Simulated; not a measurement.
# Atoms in EuSi₂

EuSi₂ (space group I4₁/amd, No. 141), a = 4.134 Å and c = 13.666 Å. This is the relaxed structure, by PBE with D3(BJ) dispersion.

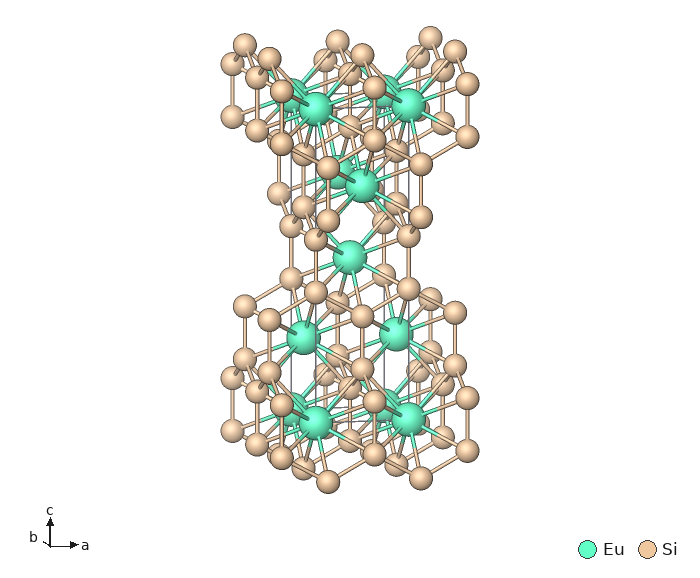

The frame is the conventional cell. Atoms beyond the cell are drawn where they complete the neighbours of those inside.

Around each Eu lie twelve Si, 3.07–3.14 Å away. Each Si is bound to six Eu and three Si. The bonds link all atoms into one three-dimensional net.

The conventional cell holds 4 formula units in 233.6 Å³, which makes a density of 5.92 g/cm³. The run says nothing on whether this crystal structure is the stable one.

Run time: 2.5 min on 8 threads of Intel Xeon Platinum 8259CL at 2.50GHz (Skylake/Cascade Lake), shared host (cell relaxation, PBE+D3(BJ), spin-polarised, EuSi2, 6 atoms, k-mesh 10×10×10, cutoff 420 eV).
